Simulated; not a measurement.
# Charge states of F_P in BP

F on a P site (F_P) in BP (F4̄3m), in a supercell of 54 atoms. The energies are r²SCAN results of an electronic-structure code. Formation energies are given with chemical potentials of the pure elements. For P that is the P-rich limit. Other conditions shift all charge states alike, by an amount that depends on the compounds of F too. Each straight piece belongs to one charge state, whose charge is the slope; dots mark the transition levels.

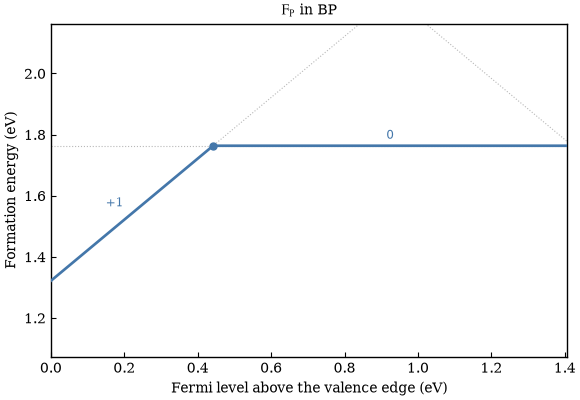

From the valence edge to the conduction edge the lowest charge state goes +1 → 0. The transition level is ε(+1/0) = 0.44 eV, counted from the valence edge. ε(0/−1) lies less than 0.2 eV outside the gap, too little to rule it out inside.

Charge states from +2 to −1 were run. In charge state +2 carriers would sit in a band of the host, so it is left out. Charged states carry corrections for the periodic images and the potential's zero, of up to 0.47 eV. The gap is 1.41 eV in r²SCAN, as a rule still less than the measured one. The chemical potential of F is that of the pure element; where a compound with the host's elements holds it more firmly, the true limit is lower, which raises all these energies alike and leaves the levels alone.

Values given without a source come from calculations.

Measured cost of this study's runs, whether or not they are used above, all on 4 threads of Arm Neoverse V1, shared host:

| run | level | formula | atoms | charge | k-mesh | cutoff | runs | wall time |
| --- | --- | --- | --- | --- | --- | --- | --- | --- |
| relaxation of atoms | r2SCAN, spin-polarised | B27P26F | 54 | -1 to +2 | 2×2×2 | 500 eV | 4 | 9.9 to 14 min each |
| relaxation of atoms | r2SCAN | B27P26F | 54 | 0 to +2 | 2×2×2 | 500 eV | 2 | 3.6 to 4.3 min each |
| relaxation of atoms | r2SCAN | BP | 2 | 0 | 6×6×6 | 500 eV | 1 | 1.3 s |
| SCF and fields at the nuclei, from a saved state | r2SCAN, spin-polarised | B27P26F | 54 | -1 to +2 | 2×2×2 | 500 eV | 4 | 59 to 66 s each |
| SCF, from a saved state | r2SCAN | B27P26F | 54 | 0 to +2 | 2×2×2 | 500 eV | 6 | 29 to 49 s each |
| SCF and bands | r2SCAN | BP | 2 | 0 | 6×6×6 | 500 eV | 1 | 2.1 s |
| place-levels (post-processing) | r2SCAN | B27P26F | 54 | 0 | – | – | 1 | 0.64 s |

Each time is that of one step. Some steps read the files of earlier runs, which need not all be listed here.
